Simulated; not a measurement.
# Absorption coefficient of RbCl

RbCl in the cubic space group Fm3̄m, with a = 6.548 Å. The run used LDA, for independent particles, on a mesh of 8 × 8 × 8 k-points, with Gaussian lines of 0.17 eV full width. The curve follows from the dielectric function.

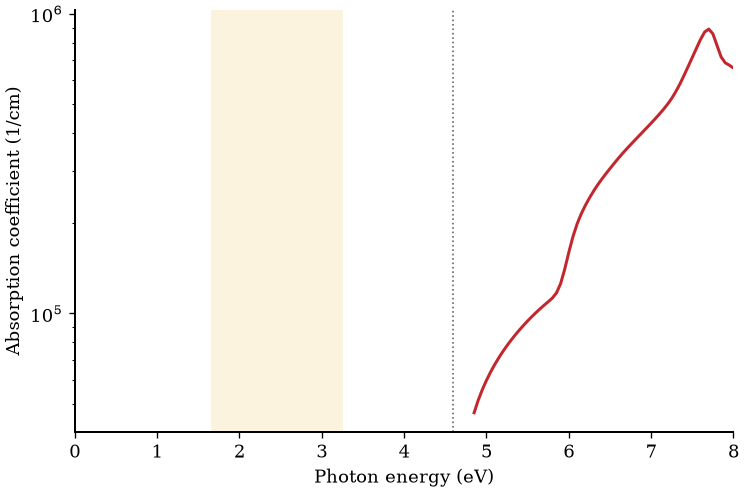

The dotted line marks the smallest vertical gap on the mesh, 4.60 eV. The absorption curve is drawn from 4.8 eV on, since nearer the gap the width of the lines shapes it. At 6.0 eV the coefficient is 160000 per cm, so the intensity falls to 1/e within 62.5 nm. Visible light is shaded. All of it lies below the calculated gap, so a perfect crystal would be colourless at this level.

Weak waves in the curves can still stem from the k-mesh. The attraction between electron and hole is left out; with a gap this wide it binds excitons that shape the first part of a measured spectrum. Local fields are left out too. The gap of LDA is as a rule too small: direct transitions that show just above it here may need more energy in the real crystal.

Run time: 3.5 s on 4 threads of Intel Xeon Platinum 8488C (Sapphire Rapids), shared host (SCF and optical response, LDA, RbCl, 2 atoms, k-mesh 6×6×6, cutoff 420 eV, dense mesh 8×8×8).
